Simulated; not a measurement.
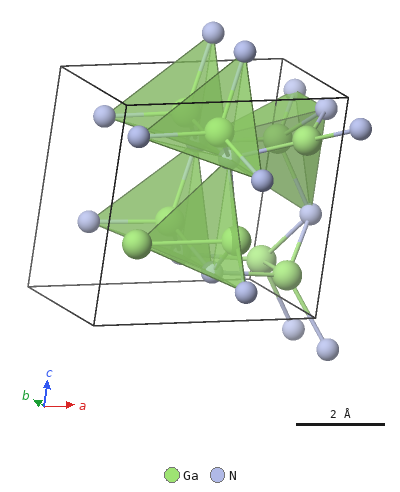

Figure 1. The starting structure (polyhedral view of the cell of the calculation, seen slightly off an axis; polyhedra are completed across the faces of the cell). An atom can appear more than once, as a periodic image.

# Ga$_{9}$N$_{7}$ (charge −1): geometry relaxation (part 1 of 2)

- system: Ga$_{9}$N$_{7}$ (defect cell, 16 atoms in the cell, total charge −1)
- method: DFT PBE, scalar-relativistic, plane waves, PAW, spin-polarised

The structure derives from a Materials Project entry. It belongs to a series of runs on one base structure; here: Ga on a N site (b), charge -1, atoms relaxed at the host's cell.

Log:
```
Engine: dft, aarch64-unknown-linux-gnu
Pseudopotentials: kind: paw
Pseudopotential: Ga, paw, valence charge 13, recommended cutoff 420 eV (normal), Ga.paw
Pseudopotential: N, paw, valence charge 5, recommended cutoff 420 eV (normal), N.paw
Functional definition: PBE
  parameter kappa = 0.804
  parameter beta = 0.06672455060314922
  exchange = pbe_x(kappa = kappa, mu = beta*pi^2/3)
  correlation = pbe_c(beta = beta)
Crystal: 16 atoms, lattice volume = 188.129 Å³
Basis set: ecut = 420 eV, 3713 PW (Γ), exchange–correlation on 72×90×90 points (8 copies of the dense FFT grid, shifted against one another)
Bands: 93, of which v1, the nominal top of the filled ones, is band 77 counted from 1 (76 counted from 0)
Symmetry: 6 space group operations
Space group: P3m1 (ITA 156), of the structure as read, at distance tolerance 5.7e-5 Å
Magnetic group: BNS 156.49 (UNI 1279), of the structure as read, at distance tolerance 5.7e-5 Å
k-points: 1
Non-local potential: Ga, projectors of the file, l = 0: 2, l = 1: 2, l = 2: 3, l = 3: 1
Non-local potential: N, projectors of the file, l = 0: 2, l = 1: 2, l = 2: 1
PAW form: soft (Blöchl's): semilocal exchange-correlation on the pseudo side does not see the compensation charge
PAW one-centre angular grid: Ga, 590 points (default); XC on 64 Gauss nodes
PAW one-centre angular grid: N, 110 points (default); XC on 64 Gauss nodes
Initial density: superposition of atomic densities (chi_scale 0.1, normalization cell, long waves kept (reshape's long-wave potential 0.20 eV rms))
Starting moments: Σ|m| = 1 μB on 5 of 16 sites
Initial wavefunctions: pseudopotential atomic-orbital guess
Functional: x = pbe(κ = 0.804, μ = 0.2195149727645171), c = pbe(β = 0.06672455060314922)
SCF iter   1: F=—  HF=-36724.420101 eV  |F-HF|=—  |Δ(HF+E_count)|=         —  Δρ=4.64e-2 (↑4.64e-2 ↓4.24e-2)  dr2=1.55e1  dr2_m=4.62e-1  M=1.000 μB ∫|m|=1.007 μB  β_m=0.30  ethr=3.10e-3  ⟨swp⟩=6.0  Hψ=580  notcnv=0  defer=10
preconditioner: auto → Kerker (q_TF=auto, 2.636 Å⁻¹)  [metal: Δε(μ)=0.000 eV  Ē_g=16.026 eV  σ=0.010 eV  W_gap=0.00  n_scr=58 (ndim 8)  ℏωp=33.5 eV  f_vac=0.000  D(μ)=112.84/eV (n_scr^D=3652)]
spin=Collinear: Kerker preconditioning applied to the charge; magnetization (m = ρ↑ − ρ↓) channel mixes plain (no charge-response kernel on spin).
SCF iter   2: F=—  HF=-36721.928940 eV  |F-HF|=—  |Δ(HF+E_count)|=    2.49e0  Δρ=2.95e-2 (↑2.95e-2 ↓2.78e-2)  dr2=6.39e0  dr2_m=2.39e-1  M=1.000 μB ∫|m|=1.011 μB  β_m=0.30  ethr=3.10e-3  ⟨swp⟩=2.0  Hψ=262  notcnv=0  defer=12
SCF iter   3: F=—  HF=-36720.678101 eV  |F-HF|=—  |Δ(HF+E_count)|=    1.25e0  Δρ=1.64e-2 (↑1.46e-2 ↓1.64e-2)  dr2=1.44e0  dr2_m=1.24e-1  M=1.000 μB ∫|m|=1.018 μB  β_m=0.30  ethr=3.10e-3  ⟨swp⟩=2.0  Hψ=250  notcnv=0  defer=12
SCF iter   4: F=—  HF=-36720.453541 eV  |F-HF|=—  |Δ(HF+E_count)|=   2.25e-1  Δρ=7.29e-3 (↑7.29e-3 ↓6.90e-3)  dr2=1.85e-1  dr2_m=6.46e-2  M=1.000 μB ∫|m|=1.028 μB  β_m=0.30  ethr=9.44e-4  ⟨swp⟩=3.0  Hψ=381  notcnv=0  defer=17
SCF iter   5: F=—  HF=-36720.432572 eV  |F-HF|=—  |Δ(HF+E_count)|=   2.10e-2  Δρ=5.59e-3 (↑5.59e-3 ↓5.46e-3)  dr2=1.02e-1  dr2_m=3.37e-2  M=1.000 μB ∫|m|=1.038 μB  β_m=0.30  ethr=1.21e-4  ⟨swp⟩=3.0  Hψ=324  notcnv=0  defer=17
SCF iter   6: F=—  HF=-36720.426915 eV  |F-HF|=—  |Δ(HF+E_count)|=   5.66e-3  Δρ=3.62e-3 (↑3.42e-3 ↓3.62e-3)  dr2=2.12e-2  dr2_m=1.75e-2  M=1.000 μB ∫|m|=1.045 μB  β_m=0.30  ethr=6.65e-5  ⟨swp⟩=2.0  Hψ=324  notcnv=0  defer=17
SCF iter   7: F=—  HF=-36720.420806 eV  |F-HF|=—  |Δ(HF+E_count)|=   6.11e-3  Δρ=2.68e-3 (↑2.68e-3 ↓2.14e-3)  dr2=3.45e-3  dr2_m=9.10e-3  M=1.000 μB ∫|m|=1.052 μB  β_m=0.30  ethr=1.39e-5  ⟨swp⟩=3.0  Hψ=342  notcnv=0  defer=17
Mixer restart at iter 7: flushing history
spin-set hold released at iteration 7 (site moments contracting): the magnetisation degrees of freedom join the quasi-Newton model from the next iteration; the mixer history was flushed
SCF iter   8: F=—  HF=-36720.422344 eV  |F-HF|=—  |Δ(HF+E_count)|=   1.54e-3  Δρ=1.96e-3 (↑1.96e-3 ↓1.55e-3)  dr2=2.50e-3  dr2_m=4.78e-3  M=1.000 μB ∫|m|=1.057 μB  β_m=0.65  ethr=2.25e-6  ⟨swp⟩=1.5  Hψ=202  notcnv=0  defer=17
SCF iter   9: F=—  HF=-36720.424278 eV  |F-HF|=—  |Δ(HF+E_count)|=   1.93e-3  Δρ=1.78e-4 (↑1.78e-4 ↓1.76e-4)  dr2=4.44e-4  dr2_m=1.74e-5  M=1.000 μB ∫|m|=1.076 μB  β_m=0.70  ethr=1.64e-6  ⟨swp⟩=2.0  Hψ=338  notcnv=0  defer=17
SCF iter  10: F=—  HF=-36720.424241 eV  |F-HF|=—  |Δ(HF+E_count)|=   3.72e-5  Δρ=1.12e-4 (↑1.08e-4 ↓1.12e-4)  dr2=2.23e-4  dr2_m=3.25e-6  M=1.000 μB ∫|m|=1.078 μB  β_m=0.74  ethr=2.91e-7  ⟨swp⟩=2.0  Hψ=305  notcnv=0  defer=17
SCF iter  11: F=—  HF=-36720.424187 eV  |F-HF|=—  |Δ(HF+E_count)|=   5.38e-5  Δρ=4.40e-5 (↑4.11e-5 ↓4.40e-5)  dr2=3.18e-5  dr2_m=7.95e-7  M=1.000 μB ∫|m|=1.079 μB  β_m=0.82  ethr=1.46e-7  ⟨swp⟩=2.0  Hψ=311  notcnv=0  defer=17
SCF iter  12: F=-36720.424180 eV  HF=-36720.424181 eV  |F-HF|=1.55e-6  |Δ(HF+E_count)|=   6.08e-6  Δρ=2.33e-5 (↑2.33e-5 ↓2.13e-5)  dr2=3.66e-6  dr2_m=4.52e-7  M=1.000 μB ∫|m|=1.079 μB  ethr=1.02e-8  ⟨swp⟩=11.0  Hψ=833  notcnv=0
SCF 1 converged in 12 iterations: F = -36720.424180 eV  dr2 = 3.66e-6
  greatest PAW one-centre occupation: 0.996 electrons in one spin orbital (limit 2), on the Ga atom at site 3 (counted from 0), in its partial waves of l = 2
relax step   1: F+E_penalty+E_count = -36720.42417974 eV  Δ(F+E_penalty+E_count) = +0.000e0 eV  max|allowed force component| = 1.103e0 eV/Å  Δτ_max = 0.0000 Å  (12 SCF iters, dr2 threshold 1.56e-5 eV, accepted)
Initial density: handed on by an earlier stage of this run
Starting moments: Σ|m| = 1 μB on 5 of 16 sites; this step starts from the density that it was given
Initial wavefunctions: those handed on with the density
iter 1 solved again at ethr=1.52e-5 eV; its pass at ethr=3.10e-3 eV (dr2=2.33e-2 eV) is discarded
SCF iter   1: F=—  HF=-36720.594150 eV  |F-HF|=—  |Δ(HF+E_count)|=         —  Δρ=3.57e-3 (↑3.46e-3 ↓3.57e-3)  dr2=2.31e-2  dr2_m=1.22e-2  M=1.000 μB ∫|m|=1.085 μB  β_m=0.30  ethr=1.52e-5  ⟨swp⟩=2.0  Hψ=570  notcnv=0  defer=17
preconditioner: auto → Kerker (q_TF=auto, 2.636 Å⁻¹)  [metal: Δε(μ)=0.000 eV  Ē_g=16.486 eV  σ=0.010 eV  W_gap=0.00  n_scr=58 (ndim 8)  ℏωp=33.5 eV  f_vac=0.001  D(μ)=112.84/eV (n_scr^D=3652)]
spin=Collinear: Kerker preconditioning applied to the charge; magnetization (m = ρ↑ − ρ↓) channel mixes plain (no charge-response kernel on spin).
SCF iter   2: F=—  HF=-36720.597330 eV  |F-HF|=—  |Δ(HF+E_count)|=   3.18e-3  Δρ=2.55e-3 (↑2.45e-3 ↓2.55e-3)  dr2=1.31e-2  dr2_m=6.08e-3  M=1.000 μB ∫|m|=1.085 μB  β_m=0.65  ethr=1.51e-5  ⟨swp⟩=2.0  Hψ=182  notcnv=0  defer=17
SCF iter   3: F=—  HF=-36720.600387 eV  |F-HF|=—  |Δ(HF+E_count)|=   3.06e-3  Δρ=2.36e-4 (↑2.36e-4 ↓2.36e-4)  dr2=7.21e-4  dr2_m=1.70e-6  M=1.000 μB ∫|m|=1.084 μB  β_m=0.67  ethr=8.56e-6  ⟨swp⟩=2.0  Hψ=324  notcnv=0  defer=17
SCF iter   4: F=—  HF=-36720.600289 eV  |F-HF|=—  |Δ(HF+E_count)|=   9.85e-5  Δρ=1.43e-4 (↑1.43e-4 ↓1.38e-4)  dr2=1.96e-4  dr2_m=4.42e-6  M=1.000 μB ∫|m|=1.084 μB  β_m=0.75  ethr=4.71e-7  ⟨swp⟩=2.0  Hψ=321  notcnv=0  defer=17
SCF iter   5: F=-36720.600225 eV  HF=-36720.600258 eV  |F-HF|=3.29e-5  |Δ(HF+E_count)|=   3.13e-5  Δρ=6.11e-5 (↑6.06e-5 ↓6.11e-5)  dr2=4.33e-5  dr2_m=1.68e-7  M=1.000 μB ∫|m|=1.084 μB  ethr=4.97e-8  ⟨swp⟩=9.0  Hψ=836  notcnv=0
SCF 2 converged in 5 iterations: F = -36720.600225 eV  dr2 = 4.33e-5
relax step   2: F+E_penalty+E_count = -36720.60022478 eV  Δ(F+E_penalty+E_count) = -1.760e-1 eV  max|allowed force component| = 3.354e-1 eV/Å  Δτ_max = 0.0817 Å  (5 SCF iters, dr2 threshold 7.60e-5 eV, accepted)
SCF iter   1: F=—  HF=-36720.633038 eV  |F-HF|=—  |Δ(HF+E_count)|=         —  Δρ=2.83e-3 (↑2.30e-3 ↓2.83e-3)  dr2=1.08e-2  dr2_m=6.64e-3  M=1.000 μB ∫|m|=1.088 μB  β_m=0.30  ethr=8.61e-5  ⟨swp⟩=5.0  Hψ=463  notcnv=0  defer=17
preconditioner: auto → Kerker (q_TF=auto, 2.636 Å⁻¹)  [metal: Δε(μ)=0.000 eV  Ē_g=16.491 eV  σ=0.010 eV  W_gap=0.00  n_scr=58 (ndim 8)  ℏωp=33.5 eV  f_vac=0.002  D(μ)=112.84/eV (n_scr^D=3652)]
spin=Collinear: Kerker preconditioning applied to the charge; magnetization (m = ρ↑ − ρ↓) channel mixes plain (no charge-response kernel on spin).
SCF iter   2: F=—  HF=-36720.634886 eV  |F-HF|=—  |Δ(HF+E_count)|=   1.85e-3  Δρ=2.01e-3 (↑1.63e-3 ↓2.01e-3)  dr2=6.03e-3  dr2_m=3.30e-3  M=1.000 μB ∫|m|=1.088 μB  β_m=0.65  ethr=7.04e-6  ⟨swp⟩=2.0  Hψ=227  notcnv=0  defer=17
SCF iter   3: F=—  HF=-36720.636801 eV  |F-HF|=—  |Δ(HF+E_count)|=   1.91e-3  Δρ=1.69e-4 (↑1.69e-4 ↓1.68e-4)  dr2=2.87e-4  dr2_m=8.67e-7  M=1.000 μB ∫|m|=1.087 μB  β_m=0.66  ethr=3.94e-6  ⟨swp⟩=2.0  Hψ=320  notcnv=0  defer=17
SCF iter   4: F=—  HF=-36720.636761 eV  |F-HF|=—  |Δ(HF+E_count)|=   3.99e-5  Δρ=9.99e-5 (↑9.73e-5 ↓9.99e-5)  dr2=1.02e-4  dr2_m=1.49e-6  M=1.000 μB ∫|m|=1.087 μB  β_m=0.75  ethr=1.88e-7  ⟨swp⟩=2.0  Hψ=312  notcnv=0  defer=17
SCF iter   5: F=—  HF=-36720.636745 eV  |F-HF|=—  |Δ(HF+E_count)|=   1.60e-5  Δρ=4.14e-5 (↑4.14e-5 ↓4.14e-5)  dr2=2.32e-5  dr2_m=7.34e-8  M=1.000 μB ∫|m|=1.087 μB  β_m=0.73  ethr=6.67e-8  ⟨swp⟩=2.0  Hψ=309  notcnv=0  defer=17
SCF iter   6: F=-36720.636740 eV  HF=-36720.636742 eV  |F-HF|=1.96e-6  |Δ(HF+E_count)|=   3.58e-6  Δρ=1.67e-5 (↑1.66e-5 ↓1.67e-5)  dr2=4.93e-6  dr2_m=7.37e-9  M=1.000 μB ∫|m|=1.087 μB  ethr=4.60e-9  ⟨swp⟩=9.5  Hψ=769  notcnv=0
SCF 3 converged in 6 iterations: F = -36720.636740 eV  dr2 = 4.93e-6
  greatest PAW one-centre occupation: 0.996 electrons in one spin orbital (limit 2), on the Ga atom at site 2 (counted from 0), in its partial waves of l = 2
relax step   3: F+E_penalty+E_count = -36720.63673957 eV  Δ(F+E_penalty+E_count) = -3.651e-2 eV  max|allowed force component| = 2.479e-1 eV/Å  Δτ_max = 0.0640 Å  (6 SCF iters, dr2 threshold 7.03e-6 eV, accepted)
SCF iter   1: F=—  HF=-36720.647770 eV  |F-HF|=—  |Δ(HF+E_count)|=         —  Δρ=3.70e-3 (↑3.46e-3 ↓3.70e-3)  dr2=2.73e-2  dr2_m=1.22e-2  M=1.000 μB ∫|m|=1.088 μB  β_m=0.30  ethr=1.39e-4  ⟨swp⟩=4.0  Hψ=468  notcnv=0  defer=17
preconditioner: auto → Kerker (q_TF=auto, 2.636 Å⁻¹)  [metal: Δε(μ)=0.000 eV  Ē_g=16.508 eV  σ=0.010 eV  W_gap=0.00  n_scr=58 (ndim 8)  ℏωp=33.5 eV  f_vac=0.003  D(μ)=112.84/eV (n_scr^D=3652)]
spin=Collinear: Kerker preconditioning applied to the charge; magnetization (m = ρ↑ − ρ↓) channel mixes plain (no charge-response kernel on spin).
SCF iter   2: F=—  HF=-36720.650441 eV  |F-HF|=—  |Δ(HF+E_count)|=   2.67e-3  Δρ=2.63e-3 (↑2.47e-3 ↓2.63e-3)  dr2=1.44e-2  dr2_m=6.09e-3  M=1.000 μB ∫|m|=1.088 μB  β_m=0.65  ethr=1.78e-5  ⟨swp⟩=2.0  Hψ=227  notcnv=0  defer=17
SCF iter   3: F=—  HF=-36720.653044 eV  |F-HF|=—  |Δ(HF+E_count)|=   2.60e-3  Δρ=2.96e-4 (↑2.96e-4 ↓2.91e-4)  dr2=1.12e-3  dr2_m=4.83e-6  M=1.000 μB ∫|m|=1.087 μB  β_m=0.64  ethr=9.38e-6  ⟨swp⟩=2.5  Hψ=326  notcnv=0  defer=17
SCF iter   4: F=—  HF=-36720.652857 eV  |F-HF|=—  |Δ(HF+E_count)|=   1.87e-4  Δρ=1.58e-4 (↑1.58e-4 ↓1.46e-4)  dr2=2.59e-4  dr2_m=5.74e-6  M=1.000 μB ∫|m|=1.087 μB  β_m=0.81  ethr=7.30e-7  ⟨swp⟩=2.0  Hψ=296  notcnv=0  defer=17
SCF iter   5: F=—  HF=-36720.652829 eV  |F-HF|=—  |Δ(HF+E_count)|=   2.83e-5  Δρ=7.45e-5 (↑7.41e-5 ↓7.45e-5)  dr2=6.76e-5  dr2_m=2.33e-7  M=1.000 μB ∫|m|=1.087 μB  β_m=0.72  ethr=1.70e-7  ⟨swp⟩=2.0  Hψ=315  notcnv=0  defer=17
SCF iter   6: F=—  HF=-36720.652802 eV  |F-HF|=—  |Δ(HF+E_count)|=   2.68e-5  Δρ=2.69e-5 (↑2.69e-5 ↓2.63e-5)  dr2=1.51e-5  dr2_m=1.59e-8  M=1.000 μB ∫|m|=1.087 μB  β_m=0.82  ethr=4.42e-8  ⟨swp⟩=2.0  Hψ=315  notcnv=0  defer=17
SCF iter   7: F=-36720.652797 eV  HF=-36720.652800 eV  |F-HF|=2.24e-6  |Δ(HF+E_count)|=   2.23e-6  Δρ=1.56e-5 (↑1.55e-5 ↓1.56e-5)  dr2=3.79e-6  dr2_m=3.03e-9  M=1.000 μB ∫|m|=1.087 μB  ethr=3.71e-9  ⟨swp⟩=10.0  Hψ=797  notcnv=0
SCF 4 converged in 7 iterations: F = -36720.652797 eV  dr2 = 3.79e-6
  greatest PAW one-centre occupation: 0.996 electrons in one spin orbital (limit 2), on the Ga atom at site 1 (counted from 0), in its partial waves of l = 2
relax step   4: F+E_penalty+E_count = -36720.65279748 eV  Δ(F+E_penalty+E_count) = -1.606e-2 eV  max|allowed force component| = 7.283e-2 eV/Å  Δτ_max = 0.0938 Å  (7 SCF iters, dr2 threshold 5.68e-6 eV, accepted)
SCF iter   1: F=—  HF=-36720.654295 eV  |F-HF|=—  |Δ(HF+E_count)|=         —  Δρ=5.99e-4 (↑4.45e-4 ↓5.99e-4)  dr2=1.68e-3  dr2_m=1.79e-4  M=1.000 μB ∫|m|=1.087 μB  β_m=0.30  ethr=3.19e-6  ⟨swp⟩=3.0  Hψ=414  notcnv=0  defer=17
spin=Collinear: Kerker preconditioning applied to the charge; magnetization (m = ρ↑ − ρ↓) channel mixes plain (no charge-response kernel on spin).
SCF iter   2: F=—  HF=-36720.654215 eV  |F-HF|=—  |Δ(HF+E_count)|=   7.96e-5  Δρ=4.11e-4 (↑3.04e-4 ↓4.11e-4)  dr2=8.13e-4  dr2_m=8.97e-5  M=1.000 μB ∫|m|=1.087 μB  β_m=0.59  ethr=1.10e-6  ⟨swp⟩=1.0  Hψ=214  notcnv=0  defer=17
SCF iter   3: F=—  HF=-36720.654149 eV  |F-HF|=—  |Δ(HF+E_count)|=   6.66e-5  Δρ=6.59e-5 (↑6.39e-5 ↓6.59e-5)  dr2=7.56e-5  dr2_m=9.87e-7  M=1.000 μB ∫|m|=1.087 μB  β_m=0.65  ethr=5.31e-7  ⟨swp⟩=2.0  Hψ=218  notcnv=0  defer=17
SCF iter   4: F=—  HF=-36720.654149 eV  |F-HF|=—  |Δ(HF+E_count)|=   5.01e-7  Δρ=3.11e-5 (↑2.60e-5 ↓3.11e-5)  dr2=1.20e-5  dr2_m=2.23e-7  M=1.000 μB ∫|m|=1.087 μB  β_m=0.75  ethr=4.94e-8  ⟨swp⟩=2.0  Hψ=235  notcnv=0  defer=17
SCF iter   5: F=—  HF=-36720.654147 eV  |F-HF|=—  |Δ(HF+E_count)|=   1.94e-6  Δρ=1.75e-5 (↑1.68e-5 ↓1.75e-5)  dr2=4.01e-6  dr2_m=2.35e-8  M=1.000 μB ∫|m|=1.087 μB  β_m=0.68  ethr=7.82e-9  ⟨swp⟩=2.0  Hψ=315  notcnv=0  defer=17
SCF iter   6: F=—  HF=-36720.654146 eV  |F-HF|=—  |Δ(HF+E_count)|=   1.39e-6  Δρ=6.88e-6 (↑6.76e-6 ↓6.88e-6)  dr2=8.55e-7  dr2_m=2.25e-9  M=1.000 μB ∫|m|=1.087 μB  β_m=0.84  ethr=2.62e-9  ⟨swp⟩=2.0  Hψ=312  notcnv=0  defer=17
SCF iter   7: F=-36720.654146 eV  HF=-36720.654146 eV  |F-HF|=5.88e-8  |Δ(HF+E_count)|=   1.08e-7  Δρ=2.77e-6 (↑2.69e-6 ↓2.77e-6)  dr2=9.80e-8  dr2_m=2.84e-11  M=1.000 μB ∫|m|=1.087 μB  ethr=6.54e-11  ⟨swp⟩=8.0  Hψ=791  notcnv=0
SCF 5 converged in 7 iterations: F = -36720.654146 eV  dr2 = 9.80e-8
relax step   5: F+E_penalty+E_count = -36720.65414577 eV  Δ(F+E_penalty+E_count) = -1.348e-3 eV  max|allowed force component| = 2.171e-2 eV/Å  Δτ_max = 0.0116 Å  (7 SCF iters, accepted)
```

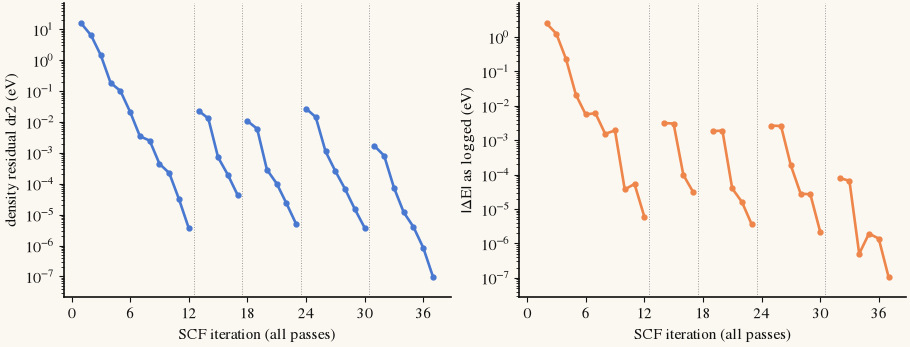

Figure 2. Convergence of the self-consistent field: density residual dr2 and size of the energy change against the SCF iteration. The dotted lines part the SCF passes of the relaxation: geometry steps, rejected trials and re-solves on a re-selected basis. The 5 passes take 5 to 12 iterations each, 37 in all.

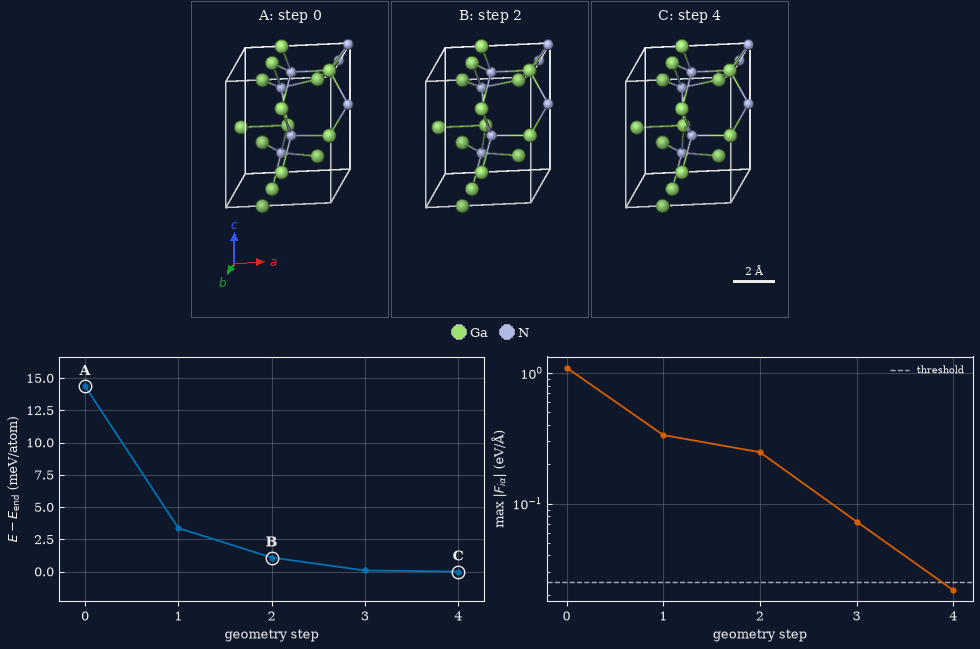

Figure 3. Frames of the relaxation (ball-and-stick view of the cell of the calculation (origin shifted), seen at an oblique angle) above the curves, on which the letters mark them (the first geometry is step 0 here and step 1 in the log).

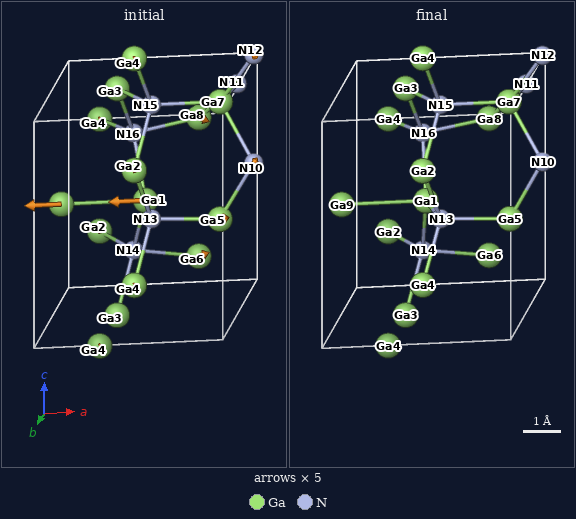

Figure 4. Before (left) and after (right) the relaxation, at one scale (ball-and-stick view of the cell of the calculation (origin shifted), seen at an oblique angle). The orange arrows give the displacements, magnified 5 times. The largest moves, 0.21 Å, are those of Ga1 and Ga9. By element the largest moves are Ga 0.21 Å, N 0.04 Å. The cell doesn't change. Distances before and after: Ga5–Ga9 2.579 → 2.438 Å, Ga5–Ga6 2.506 → 2.552 Å, Ga7–N10 1.938 → 1.911 Å, Ga5–N13 1.878 → 1.899 Å. Among the angles that change: Ga9–Ga1–N13 85.0° → 92.2°, Ga5–Ga9–Ga6 99.3° → 105.7°, Ga1–N13–Ga5 95.7° → 101.9°. After 4 geometry steps the energy has fallen by 14.4 meV per atom. The largest force component goes from 1.1 to 0.022 eV/Å. (Atoms are counted from 1 in the order of the input.)

```
SCF converged after 7 iterations
Magnetization: 1.0000 μB (77.0000 up, 76.0000 down)
Absolute magnetization: 1.0938 μB (∫|ρ↑−ρ↓|, with the PAW one-centre terms)
Spin contamination: 0.0019 ħ² per cell (⟨S²⟩ above its minimum at these occupations)
Per-site moments (μB) at R_I (Å): [(-0.001221538232156109, 0.79390438367115), (-0.00041158514949674366, 0.7866091787292472), (-0.00041158514949678, 0.7866091787292472), (-0.00041158514949671845, 0.7866091787292472), (0.016829125616713014, 0.7833248648847001), (0.016829125616713025, 0.7833248648847001), (0.002944281011572564, 0.7883808072569525), (0.01682912561671298, 0.7833248648847001), (0.11609263139174204, 0.9655857589820326), (0.12050504499335561, 0.7866091787292472), (0.12050504499335557, 0.7866091787292472), (0.12050504499335563, 0.7866091787292472), (0.012911386589521606, 0.7833248648847001), (0.012911386589521534, 0.7833248648847001), (-0.002204798835623926, 0.7900648298108987), (0.012911386589521684, 0.7833248648847001)]
Free energy (F): -36720.654146 eV
Harris-Foulkes:  -36720.654146 eV  (|F-HF|=5.88e-8)
Internal energy: -36720.648504 eV  (E = F + TS)
E sigma→0 (E₀):  -36720.651325 eV
Entropy (-TS):   -0.005642 eV (-0.353 meV/atom)
Fermi energy:    12.426768 eV
```

Run time: a run of the PBE relaxation behind this (16 atoms in its input) took 5.1 s (wall time) on 4 threads of Intel Xeon Platinum 8488C (Sapphire Rapids), with a peak memory of 0.49 GiB. The command was `dft run input.yaml --threads 4 --pin off --max-ram 10240MiB --backend cpu --events-out ev --progress --plain --runs-dir out`. The machine was shared, and the program was a development build.
